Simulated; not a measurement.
# Al5HRh: what a guessed cell relaxes into

The task: take a trial cell of Al5HRh to zero force and stress.

Method: DFT PBE, scalar-relativistic, plane waves, PAW.

## (1) Starting point

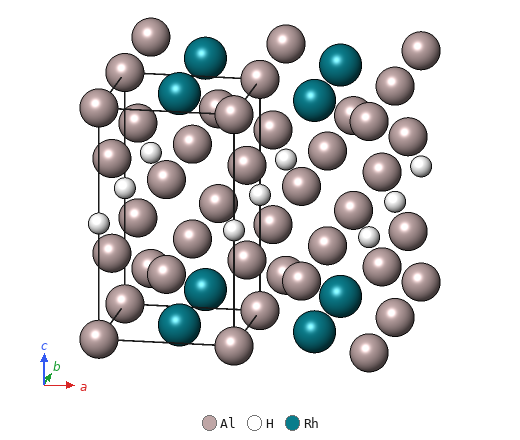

The starting structure, seen slightly off an axis (aluminium light grey, hydrogen white, rhodium blue). 2×2×1 cells are drawn. Atoms on the faces are drawn again on the opposite ones.

Coordinates:

```cif
data_structure
_symmetry_space_group_name_H-M 'P 1'
_symmetry_Int_Tables_number 1
_cell_length_a 3.7659
_cell_length_b 3.7659
_cell_length_c 6.5617
_cell_angle_alpha 90.000
_cell_angle_beta 90.000
_cell_angle_gamma 90.000
_cell_volume 93.06
loop_
_atom_site_label
_atom_site_type_symbol
_atom_site_fract_x
_atom_site_fract_y
_atom_site_fract_z
_atom_site_occupancy
Al1 Al 0.00000 0.00000 0.00000 1
Al2 Al 0.50000 0.00000 0.70479 1
Al3 Al 0.00000 0.50000 0.70479 1
Al4 Al 0.50000 0.00000 0.29521 1
Al5 Al 0.00000 0.50000 0.29521 1
H1 H 0.00000 0.00000 0.50000 1
Rh1 Rh 0.50000 0.50000 0.00000 1
```

Recipe of the guess: species swapped into a database cell of SiSnPd5 (P4/mmm, No. 123), with H on the Si sites, Rh on the Sn sites and Al on the Pd sites. Lengths come from tabulated atomic sizes and are only a guess.

## (2) Probe: one point on a coarse mesh

The input, input.yaml:

```yaml
crystal:
  lattice:
    - [3.76593701, 0.0, 0.0]
    - [0.0, 3.76593701, 0.0]
    - [0.0, 0.0, 6.56171235]
  atoms:
    - { symbol: Al, position: [0.0, 0.0, 0.0] }
    - { symbol: Al, position: [0.5, 0.0, 0.70478517] }
    - { symbol: Al, position: [0.0, 0.5, 0.70478517] }
    - { symbol: Al, position: [0.5, 0.0, 0.29521483] }
    - { symbol: Al, position: [0.0, 0.5, 0.29521483] }
    - { symbol: H, position: [0.0, 0.0, 0.5] }
    - { symbol: Rh, position: [0.5, 0.5, 0.0] }
basis:
  ecutwfc: 420
kpoints:
  mp_grid: { grid: [4, 4, 4] }
hamiltonian:
  xc: pbe
scf:
  occupations: { method: gaussian, width: 0.1 }
  lower_state_search: "off"
output:
  forces: true
  stress: true
  eigenvalues: true
```

Launch:

```
dft run input.yaml --threads 1 --pin off --max-ram 2560MiB --backend cpu --events-out ev --progress --plain --runs-dir out
```

Log, shortened:

```text
Warning: RAYON_NUM_THREADS=1 ignored (pool sized by the plan → 1); use --threads N
[...]
Pseudopotentials: kind: paw
Pseudopotential: Al, paw, valence charge 3, recommended cutoff 420 eV (normal), Al.paw
Pseudopotential: H, paw, valence charge 1, recommended cutoff 420 eV (normal), H.paw
Pseudopotential: Rh, paw, valence charge 17, recommended cutoff 420 eV (normal), Rh.paw
Functional definition: PBE
[...]
Crystal: 7 atoms, lattice volume = 93.060 Å³
Basis set: ecut = 420 eV, 1797 PW (Γ), exchange–correlation on 54×54×90 points (8 copies of the dense FFT grid, shifted against one another)
Bands: 24, of which v1, the nominal top of the filled ones, is band 17 counted from 1 (16 counted from 0)
Symmetry: 16 space group operations
Space group: P4/mmm (ITA 123), of the structure as read, at distance tolerance 4.5e-5 Å
k-points: 18 of 64
[...]
SCF iter   1: F=—  HF=-9106.311622 eV  |F-HF|=—  |Δ(HF+E_count)|=         —  Δρ=5.37e-3  dr2=8.25e-2  ethr=1.77e-3  ⟨swp⟩=6.8  Hψ=2230  notcnv=0
[...]
SCF iter   6: F=-9106.297298 eV  HF=-9106.297298 eV  |F-HF|=1.47e-8  |Δ(HF+E_count)|=   3.04e-7  Δρ=7.39e-6  dr2=6.56e-8  ethr=3.03e-10  ⟨swp⟩=6.8  Hψ=2104  notcnv=0
[...]
SCF converged after 6 iterations
Free energy (F): -9106.297298 eV
[...]
E sigma→0 (E₀):  -9106.289811 eV
Entropy (-TS):   -0.014974 eV (-2.139 meV/atom)
Fermi energy:    10.925325 eV
[...]
--- Forces (eV/Å), atoms counted from 1 ---
  atom   1  Al     0.00000000    -0.00000000     0.00000000
  atom   2  Al     0.00000000     0.00000000     0.02048998
  atom   3  Al     0.00000000     0.00000000     0.02048998
  atom   4  Al     0.00000000     0.00000000    -0.02048998
  atom   5  Al     0.00000000     0.00000000    -0.02048998
  atom   6  H     -0.00000000     0.00000000     0.00000000
  atom   7  Rh     0.00000000     0.00000000     0.00000000
[...]
--- Stress (GPa, compression-positive) ---
       10.682246       0.000000       0.000000
        0.000000      10.682246       0.000000
        0.000000       0.000000      -0.475055
  P = ⅓ Tr σ = 6.9631 GPa (69.631 kbar)
--- Band table (eV; the first three rows and the last of 18) ---
  k-point 0: bands = ["-68.0493", "-36.0308", "-35.9550", "-35.9550", "-0.9218", "2.3397", "2.5519", "6.0207", "6.8453", "7.0709", "7.0709", "7.8282", "8.8496", "8.8496", "10.4718", "11.2807", "11.9533", "12.8787", "12.8787", "12.9458", "12.9458", "13.3307", "13.7238", "14.0998"]
[...]
```

It took 4.7 s on 1 thread of Arm Neoverse N1, shared host; peak memory 0.33 GiB.

From the probe: pressure 7.0 GPa, largest force 0.02 eV/Å, gap on this mesh none (metal). A cheap, loose relaxation comes first.

## (3) Coarse relaxation

Changes to input.yaml since step 2:

```diff
@@ -26 +26,6 @@
   eigenvalues: true
+relax:
+  adjacent_minimum: "off"
+  f_tol: 0.04
+  max_steps: 70
+  cell: { stress_tol: 0.4 }
```

Launch:

```
dft run input.yaml --threads 1 --pin off --max-ram 2560MiB --backend cpu --events-out ev --progress --plain --runs-dir out
```

Log:

```text
Warning: RAYON_NUM_THREADS=1 ignored (pool sized by the plan → 1); use --threads N
Engine: dft, aarch64-unknown-linux-gnu
[... 5 set-up lines as earlier in the session ...]
  parameter kappa = 0.804
  parameter beta = 0.06672455060314922
  exchange = pbe_x(kappa = kappa, mu = beta*pi^2/3)
  correlation = pbe_c(beta = beta)
Crystal: 7 atoms, lattice volume = 93.060 Å³
Basis set: ecut = 420 eV, 1797 PW (Γ), exchange–correlation on 54×54×90 points (8 copies of the dense FFT grid, shifted against one another)
Bands: 24, of which v1, the nominal top of the filled ones, is band 17 counted from 1 (16 counted from 0)
[... 2 set-up lines as earlier in the session ...]
k-points: 18 of 64
Non-local potential: Al, projectors of the file, l = 0: 2, l = 1: 2, l = 2: 1
Non-local potential: H, projectors of the file, l = 0: 2, l = 1: 1
Non-local potential: Rh, projectors of the file, l = 0: 3, l = 1: 2, l = 2: 2, l = 3: 1
PAW form: soft (Blöchl's): semilocal exchange-correlation on the pseudo side does not see the compensation charge
PAW one-centre angular grid: Al, 110 points (default); XC on 64 Gauss nodes
PAW one-centre angular grid: H, 110 points (default); XC on 64 Gauss nodes
PAW one-centre angular grid: Rh, 590 points (default); XC on 64 Gauss nodes
Initial density: superposition of atomic densities (neutral atoms: chi_scale 0, normalization atom), corrected by the library's trained network
Initial wavefunctions: pseudopotential atomic-orbital guess
Functional: x = pbe(κ = 0.804, μ = 0.2195149727645171), c = pbe(β = 0.06672455060314922)
SCF iter   1: F=—  HF=-9106.311622 eV  |F-HF|=—  |Δ(HF+E_count)|=         —  Δρ=5.37e-3  dr2=8.25e-2  ethr=1.77e-3  ⟨swp⟩=6.8  Hψ=2230  notcnv=0
preconditioner: auto → Kerker (q_TF=auto, 2.295 Å⁻¹)  [metal: Δε(μ)=0.075 eV  Ē_g=7.244 eV  σ=0.100 eV  W_gap=0.40  n_scr=16 (ndim 8)  ℏωp=19.2 eV  f_vac=0.000  D(μ)=2.90/eV (n_scr^D=20)]
SCF iter   2: F=—  HF=-9106.302753 eV  |F-HF|=—  |Δ(HF+E_count)|=   8.87e-3  Δρ=3.10e-3  dr2=3.25e-2  ethr=2.50e-4  ⟨swp⟩=1.0  Hψ=576  notcnv=0
SCF iter   3: F=—  HF=-9106.297256 eV  |F-HF|=—  |Δ(HF+E_count)|=   5.50e-3  Δρ=4.86e-4  dr2=2.57e-4  ethr=9.86e-5  ⟨swp⟩=2.3  Hψ=522  notcnv=0
SCF iter   4: F=—  HF=-9106.297228 eV  |F-HF|=—  |Δ(HF+E_count)|=   2.77e-5  Δρ=1.20e-4  dr2=2.16e-5  ethr=7.80e-7  ⟨swp⟩=2.3  Hψ=600  notcnv=0
SCF iter   5: F=—  HF=-9106.297298 eV  |F-HF|=—  |Δ(HF+E_count)|=   6.97e-5  Δρ=5.10e-5  dr2=2.65e-6  ethr=6.55e-8  ⟨swp⟩=2.1  Hψ=597  notcnv=0
SCF iter   6: F=-9106.297298 eV  HF=-9106.297298 eV  |F-HF|=1.47e-8  |Δ(HF+E_count)|=   3.04e-7  Δρ=7.39e-6  dr2=6.56e-8  ethr=3.03e-10  ⟨swp⟩=6.8  Hψ=2109  notcnv=0
SCF 1 converged in 6 iterations: F = -9106.297298 eV  dr2 = 6.56e-8
relax step   1: F+E_penalty+E_count = -9106.29729774 eV  Δ(F+E_penalty+E_count) = +0.000e0 eV  max|allowed force component| = 2.049e-2 eV/Å  Δτ_max = 0.0000 Å  P = +6.963 GPa  Ω = 93.060 Å³  (6 SCF iters, dr2 threshold 1.00e-7 eV, accepted)
Crystal: 7 atoms, lattice volume = 99.095 Å³
Basis set: ecut = 420 eV, 1941 PW (Γ), exchange–correlation on 54×54×90 points (8 copies of the dense FFT grid, shifted against one another)
Initial density: handed on by an earlier stage of this run
Initial wavefunctions: those handed on with the density
iter 1 solved again at ethr=4.67e-4 eV; its pass at ethr=3.10e-3 eV (dr2=1.54e-1 eV) is discarded
SCF iter   1: F=—  HF=-9106.707017 eV  |F-HF|=—  |Δ(HF+E_count)|=         —  Δρ=1.02e-2  dr2=1.59e-1  ethr=4.67e-4  ⟨swp⟩=1.0  Hψ=2776  notcnv=0
preconditioner: auto → Kerker (q_TF=auto, 2.271 Å⁻¹)  [metal: Δε(μ)=0.093 eV  Ē_g=7.008 eV  σ=0.100 eV  W_gap=0.49  n_scr=20 (ndim 8)  ℏωp=18.7 eV  f_vac=0.000  D(μ)=1.92/eV (n_scr^D=6)]
SCF iter   2: F=—  HF=-9106.684129 eV  |F-HF|=—  |Δ(HF+E_count)|=   2.29e-2  Δρ=5.09e-3  dr2=3.91e-2  ethr=4.67e-4  ⟨swp⟩=1.0  Hψ=432  notcnv=0
SCF iter   3: F=—  HF=-9106.675266 eV  |F-HF|=—  |Δ(HF+E_count)|=   8.86e-3  Δρ=9.36e-4  dr2=1.41e-3  ethr=1.19e-4  ⟨swp⟩=1.4  Hψ=484  notcnv=0
SCF iter   4: F=—  HF=-9106.674978 eV  |F-HF|=—  |Δ(HF+E_count)|=   2.89e-4  Δρ=1.61e-4  dr2=4.45e-5  ethr=4.28e-6  ⟨swp⟩=2.2  Hψ=601  notcnv=0
SCF iter   5: F=—  HF=-9106.675116 eV  |F-HF|=—  |Δ(HF+E_count)|=   1.38e-4  Δρ=3.87e-5  dr2=3.12e-6  ethr=1.35e-7  ⟨swp⟩=2.6  Hψ=633  notcnv=0
SCF iter   6: F=-9106.675115 eV  HF=-9106.675115 eV  |F-HF|=4.35e-8  |Δ(HF+E_count)|=   3.88e-7  Δρ=8.79e-6  dr2=8.76e-8  ethr=2.12e-9  ⟨swp⟩=5.4  Hψ=1813  notcnv=0
SCF 2 converged in 6 iterations: F = -9106.675115 eV  dr2 = 8.76e-8
relax step   2: F+E_penalty+E_count = -9106.67511514 eV  Δ(F+E_penalty+E_count) = -3.778e-1 eV  max|allowed force component| = 1.476e-1 eV/Å  Δτ_max = 0.0257 Å  P = +0.047 GPa  Ω = 99.095 Å³  energy of the carried Pulay correction = -3.104e-3 eV  (6 SCF iters, dr2 threshold 7.00e-7 eV, accepted)
Crystal: 7 atoms, lattice volume = 100.676 Å³
Basis set: ecut = 420 eV, 1973 PW (Γ), exchange–correlation on 54×54×90 points (8 copies of the dense FFT grid, shifted against one another)
iter 1 solved again at ethr=3.07e-4 eV; its pass at ethr=3.10e-3 eV (dr2=1.01e-1 eV) is discarded
SCF iter   1: F=—  HF=-9106.928065 eV  |F-HF|=—  |Δ(HF+E_count)|=         —  Δρ=7.98e-3  dr2=1.02e-1  ethr=3.07e-4  ⟨swp⟩=1.0  Hψ=2848  notcnv=0
preconditioner: auto → Kerker (q_TF=auto, 2.265 Å⁻¹)  [metal: Δε(μ)=0.066 eV  Ē_g=6.954 eV  σ=0.100 eV  W_gap=0.35  n_scr=20 (ndim 8)  ℏωp=18.5 eV  f_vac=0.000  D(μ)=1.32/eV (n_scr^D=2)]
SCF iter   2: F=—  HF=-9106.911490 eV  |F-HF|=—  |Δ(HF+E_count)|=   1.66e-2  Δρ=4.75e-3  dr2=3.75e-2  ethr=3.07e-4  ⟨swp⟩=1.0  Hψ=432  notcnv=0
SCF iter   3: F=—  HF=-9106.902107 eV  |F-HF|=—  |Δ(HF+E_count)|=   9.38e-3  Δρ=4.63e-4  dr2=1.81e-4  ethr=1.14e-4  ⟨swp⟩=1.8  Hψ=498  notcnv=0
SCF iter   4: F=—  HF=-9106.902224 eV  |F-HF|=—  |Δ(HF+E_count)|=   1.17e-4  Δρ=1.49e-4  dr2=2.36e-5  ethr=5.49e-7  ⟨swp⟩=2.3  Hψ=671  notcnv=0
SCF iter   5: F=—  HF=-9106.902222 eV  |F-HF|=—  |Δ(HF+E_count)|=   2.63e-6  Δρ=4.02e-5  dr2=1.93e-6  ethr=7.16e-8  ⟨swp⟩=2.2  Hψ=679  notcnv=0
SCF iter   6: F=-9106.902221 eV  HF=-9106.902221 eV  |F-HF|=1.41e-8  |Δ(HF+E_count)|=   3.12e-7  Δρ=6.93e-6  dr2=6.23e-8  ethr=2.12e-9  ⟨swp⟩=5.9  Hψ=1812  notcnv=0
SCF 3 converged in 6 iterations: F = -9106.902221 eV  dr2 = 6.23e-8
relax step   3: F+E_penalty+E_count = -9106.90222143 eV  Δ(F+E_penalty+E_count) = -2.271e-1 eV  max|allowed force component| = 1.126e-1 eV/Å  Δτ_max = 0.0051 Å  P = -0.540 GPa  Ω = 100.676 Å³  energy of the carried Pulay correction = -3.694e-3 eV  (6 SCF iters, dr2 threshold 7.00e-7 eV, accepted)
[... 13 lines left out ...]
relax step   4: F+E_penalty+E_count = -9106.91940941 eV  Δ(F+E_penalty+E_count) = -1.719e-2 eV  max|allowed force component| = 5.801e-2 eV/Å  Δτ_max = 0.0465 Å  P = +1.560 GPa  Ω = 100.414 Å³  energy of the carried Pulay correction = -3.380e-3 eV  (6 SCF iters, dr2 threshold 7.00e-7 eV, accepted)
[... 12 lines left out ...]
relax step   5: F+E_penalty+E_count = -9106.94723593 eV  Δ(F+E_penalty+E_count) = -2.783e-2 eV  max|allowed force component| = 9.948e-3 eV/Å  Δτ_max = 0.0188 Å  P = +0.169 GPa  Ω = 100.989 Å³  energy of the carried Pulay correction = -3.758e-3 eV  (6 SCF iters, dr2 threshold 7.00e-7 eV, accepted)
[... 12 lines left out ...]
relax step   6: F+E_penalty+E_count = -9106.96555247 eV  Δ(F+E_penalty+E_count) = -1.832e-2 eV  max|allowed force component| = 1.039e-2 eV/Å  Δτ_max = 0.0000 Å  P = +0.390 GPa  Ω = 100.989 Å³  stress off target by 7.37e-1 GPa  SCF on the basis re-selected at this cell (its energy is not comparable with the rows above)  (6 SCF iters)
[... 13 lines left out ...]
relax step   7: F+E_penalty+E_count = -9106.96613773 eV  Δ(F+E_penalty+E_count) = -5.853e-4 eV  max|allowed force component| = 3.912e-2 eV/Å  Δτ_max = 0.0026 Å  P = -0.567 GPa  Ω = 102.082 Å³  energy of the carried Pulay correction = -5.902e-4 eV  (6 SCF iters, dr2 threshold 7.00e-7 eV, accepted)
[... 12 lines left out ...]
relax step   8: F+E_penalty+E_count = -9106.96743615 eV  Δ(F+E_penalty+E_count) = -1.298e-3 eV  max|allowed force component| = 2.600e-2 eV/Å  Δτ_max = 0.0034 Å  P = +0.051 GPa  Ω = 101.515 Å³  energy of the carried Pulay correction = -2.850e-4 eV  (6 SCF iters, dr2 threshold 7.00e-7 eV, accepted)
iter 1 solved again at ethr=3.98e-7 eV; its pass at ethr=3.10e-3 eV (dr2=1.32e-4 eV) is discarded
SCF iter   1: F=—  HF=-9106.967627 eV  |F-HF|=—  |Δ(HF+E_count)|=         —  Δρ=6.73e-5  dr2=1.19e-7  ethr=3.98e-7  ⟨swp⟩=2.9  Hψ=3257  notcnv=0
eigensolver tolerance schedule: the retry pair's looser diagonalisation over-reported the residual by 1103.95 of it (diagonalisation noise at 0.17 of the residual, at the tolerance the schedule requests for it); recorded, not acted on — ethr = c·dr2/N_el stays at c = 1.0e-1
preconditioner: auto → Resta (q_TF=auto, 2.262 Å⁻¹)  ε∞=8.0  [insulator: Δε(μ)=0.189 eV  Ē_g=6.957 eV  σ=0.100 eV  W_gap=0.59  n_scr=20 (ndim 8)  ℏωp=18.4 eV  f_vac=0.000  D(μ)=2.34/eV (n_scr^D=14)  ε∞_Penn≈8.0]
SCF iter   2: F=—  HF=-9106.967780 eV  |F-HF|=—  |Δ(HF+E_count)|=   1.52e-4  Δρ=3.39e-5  dr2=3.01e-8  ethr=3.61e-10  ⟨swp⟩=2.6  Hψ=743  notcnv=0
iter 3 did not close the SCF: its close was put off for the readings that it lacked (scf_convergence_deferred on its scf_iter line)
SCF iter   3: F=-9106.967784 eV  HF=-9106.967784 eV  |F-HF|=3.94e-8  |Δ(HF+E_count)|=   3.95e-6  Δρ=3.64e-6  dr2=1.85e-9  ethr=9.12e-11  ⟨swp⟩=2.3  Hψ=732  notcnv=0
iter 4 did not close the SCF: its close was put off for the readings that it lacked (scf_convergence_deferred on its scf_iter line)
SCF iter   4: F=-9106.967784 eV  HF=-9106.967784 eV  |F-HF|=2.06e-10  |Δ(HF+E_count)|=   4.02e-8  Δρ=4.78e-7  dr2=1.25e-10  ethr=5.62e-12  ⟨swp⟩=1.8  Hψ=529  notcnv=0
iter 5 did not close the SCF: its close was put off for the readings that it lacked (scf_convergence_deferred on its scf_iter line)
SCF iter   5: F=-9106.967784 eV  HF=-9106.967784 eV  |F-HF|=0.00e0  |Δ(HF+E_count)|=  2.66e-10  Δρ=1.62e-7  dr2=2.07e-11  ethr=1.00e-12  ⟨swp⟩=1.0  Hψ=432  notcnv=0
SCF iter   6: F=-9106.967784 eV  HF=-9106.967784 eV  |F-HF|=0.00e0  |Δ(HF+E_count)|=  5.46e-12  Δρ=3.09e-8  dr2=9.84e-13  ethr=1.00e-12  ⟨swp⟩=1.4  Hψ=1019  notcnv=0
SCF 9 converged in 6 iterations: F = -9106.967784 eV  dr2 = 9.84e-13
relax step   9: F+E_penalty+E_count = -9106.96778382 eV  Δ(F+E_penalty+E_count) = -3.477e-4 eV  max|allowed force component| = 2.602e-2 eV/Å  Δτ_max = 0.0000 Å  P = +0.051 GPa  Ω = 101.515 Å³  stress off target by 9.39e-2 GPa  SCF on the basis re-selected at this cell (its energy is not comparable with the rows above)  (6 SCF iters)
basis re-selected at this cell: Δ(F+E_penalty+E_count) = -3.477e-4 eV, ΔP = +0.000 GPa vs the last step (what re-selecting the basis moved, of the pressure what is left beyond the Pulay correction that the steps carried, after the strain that the cell walked since its last selection, with what the two solves' SCF thresholds leave and, on support functions, any second-order correction that the steps lacked; it is no measure of the basis error at this ecutwfc). This SCF's stress stands 9.39e-2 GPa from its target on what of the cell is left free (relax.cell.stress_tol is 4.00e-1 GPa) and its largest allowed force component is 2.60e-2 eV/Å (relax.f_tol is 4.00e-2 eV/Å): within both
SCF converged after 6 iterations
Free energy (F): -9106.967784 eV
Harris-Foulkes:  -9106.967784 eV  (|F-HF|=0.00e0)
Internal energy: -9106.956069 eV  (E = F + TS)
E sigma→0 (E₀):  -9106.961926 eV
Entropy (-TS):   -0.011715 eV (-1.674 meV/atom)
Fermi energy:    9.529482 eV
--- Per-component energies (eV) ---
  E_band       = -228.575406
  E_kinetic    = 701.804359
  E_local      = -3294.694974  (includes V_loc(G=0)·N_el)
  E_nonlocal   = 408.096420
  E_hartree    = 1341.426444
  E_xc         = -429.926133
  E_vxc        = -435.493730  (∫ρ·V_xc dr)
  E_paw        = -5924.916168  (= ΣΔE_a)
  E_vpaw       = -291.140215  (= ΣTr[D̂ρ^β])
  E_aug_tail   = -0.000109  (compensation charges beyond the density's cutoff)
  E_ewald      = -1908.745908
  E_smearing   = -0.011715  (= −TS)
  E_closure    = -0.000000  (closes the sum)
  Σ components = -9106.967784   (vs F -9106.967784, Δ=0.00e0)
--- Forces (eV/Å), atoms counted from 1 ---
  atom   1  Al     0.00000000     0.00000000     0.00000000
  atom   2  Al     0.00000000     0.00000000    -0.02602093
  atom   3  Al     0.00000000     0.00000000    -0.02602093
  atom   4  Al     0.00000000     0.00000000     0.02602093
  atom   5  Al     0.00000000     0.00000000     0.02602093
  atom   6  H     -0.00000000    -0.00000000     0.00000000
  atom   7  Rh     0.00000000    -0.00000000     0.00000000
  max |Σ_I F_I| component: 1.04e-17 eV/Å
--- Stress (GPa, compression-positive) ---
        0.093894       0.000000       0.000000
        0.000000       0.093894       0.000000
        0.000000       0.000000      -0.035652
  P = ⅓ Tr σ = 0.0507 GPa (0.507 kbar)
--- Band table (eV; the first three rows and the last of 18) ---
  k-point 0: bands = ["-69.2728", "-37.2111", "-37.1765", "-37.1765", "-1.4436", "2.5496", "2.6489", "4.5600", "5.8673", "5.8673", "6.2616", "6.6395", "6.8649", "6.8649", "8.7398", "8.9949", "11.5734", "11.5734", "11.8066", "11.8066", "11.8240", "12.0661", "12.6221", "12.9195"]
  k-point 1: bands = ["-69.2728", "-37.2112", "-37.1765", "-37.1765", "-1.1864", "0.9029", "4.5429", "4.6087", "5.7553", "5.7553", "6.4194", "6.6422", "7.1532", "7.1532", "8.4673", "8.7985", "10.2247", "10.2247", "10.9220", "11.9970", "12.0237", "13.4882", "13.4882", "13.6254"]
  k-point 2: bands = ["-69.2728", "-37.2112", "-37.1765", "-37.1765", "-0.5770", "-0.1972", "4.6606", "5.6709", "5.6709", "5.7015", "6.6448", "6.7179", "7.4797", "7.4797", "8.2262", "8.5553", "9.5463", "9.5463", "9.9155", "11.0505", "12.0069", "14.4572", "14.9198", "14.9431"]
  k-point 17: bands = ["-69.2727", "-37.2107", "-37.1790", "-37.1790", "2.3488", "2.7971", "3.4484", "3.4484", "3.6859", "3.6859", "5.2003", "5.7897", "6.9502", "6.9502", "6.9713", "7.1714", "8.1501", "9.3577", "12.5703", "12.5703", "12.7481", "12.7481", "13.0147", "14.0808"]
--- Relaxed structure (7 steps of the walk, 7 accepted, 2 SCFs on fresh bases) ---
  F+E_penalty+E_count = -9106.96778382 eV   max|allowed force component| = 2.602e-2 eV/Å   (the final SCF, on the basis selected at the relaxed cell)
  cell:  # Å, volume = 101.5153 Å³
    - [4.128525233010922, 2.0806664248798124e-33, 0.0]
    - [2.0806664248798124e-33, 4.128525233010922, 0.0]
    - [0.0, 0.0, 5.955822516599823]
  atoms:
    - { symbol: Al, position: [-1.004551235570169e-35, 2.3972245394288123e-36, 5.665083126325818e-20] }
    - { symbol: Al, position: [0.5, 1.9976871161907032e-36, 0.7130526200246203] }
    - { symbol: Al, position: [4.109527781877966e-35, 0.5, 0.7130526200246203] }
    - { symbol: Al, position: [0.5, 1.9976871161907032e-36, 0.28694737997537967] }
    - { symbol: Al, position: [4.748787659058986e-35, 0.5, 0.28694737997537967] }
    - { symbol: H, position: [9.543236737916607e-35, 1.9976871161906772e-36, 0.5] }
    - { symbol: Rh, position: [0.5, 0.5, 5.665083126325818e-20] }
```

Run time: 48 s. Hardware: 1 thread of Arm Neoverse N1, shared host; peak memory 0.36 GiB.

The steps of the relaxation:

| step | E - E(step 1) (eV/cell) | largest force component (eV/Å) | pressure (GPa) | volume (Å³) |
| --- | --- | --- | --- | --- |
| 1 | 0.0000 | 0.0205 | 6.96 | 93.06 |
| 2 | -0.3778 | 0.1476 | 0.05 | 99.09 |
| 3 | -0.6049 | 0.1126 | -0.54 | 100.68 |
| 4 | -0.6221 | 0.0580 | 1.56 | 100.41 |
| 5 | -0.6499 | 0.0099 | 0.17 | 100.99 |
| 6 | -0.6683 | 0.0104 | 0.39 | 100.99 |
| 7 | -0.6688 | 0.0391 | -0.57 | 102.08 |
| 8 | -0.6701 | 0.0260 | 0.05 | 101.52 |
| 9 | -0.6705 | 0.0260 | 0.05 | 101.52 |

Step 1 is the start. Steps 6, 9 each repeat the geometry before them on a plane-wave basis chosen anew, so the energy can jump there without any move.

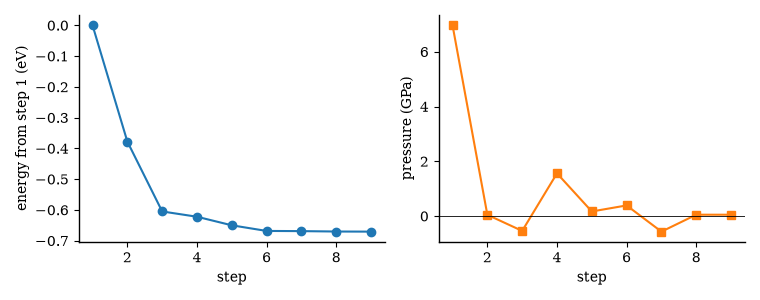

Energy and pressure along the relaxation.

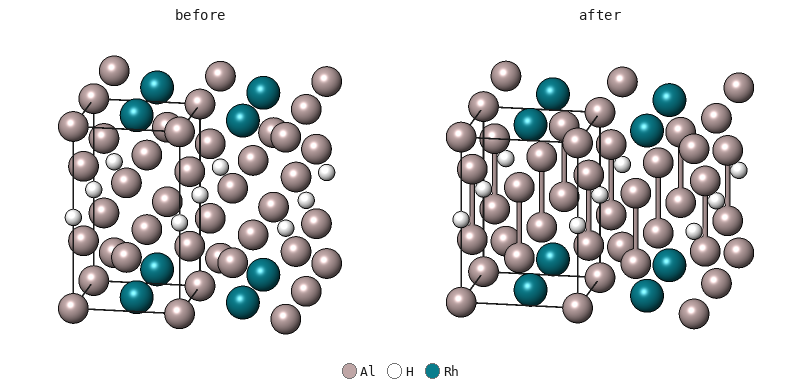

Before and after, at one scale.

|  | before | after | change |
| --- | --- | --- | --- |
| a (Å) | 3.766 | 4.129 | +9.6 % |
| b (Å) | 3.766 | 4.129 | +9.6 % |
| c (Å) | 6.562 | 5.956 | -9.2 % |
| volume (Å³/atom) | 13.29 | 14.50 | +9.1 % |
| shortest distance (Å) | 2.313 | 2.423 | +4.7 % |
| space group (0.01 Å) | P4/mmm | P4/mmm | same |

The run keeps the 16 symmetry operations of the start, so it could not have lowered the symmetry.

(Continued in part 2 of 2.)
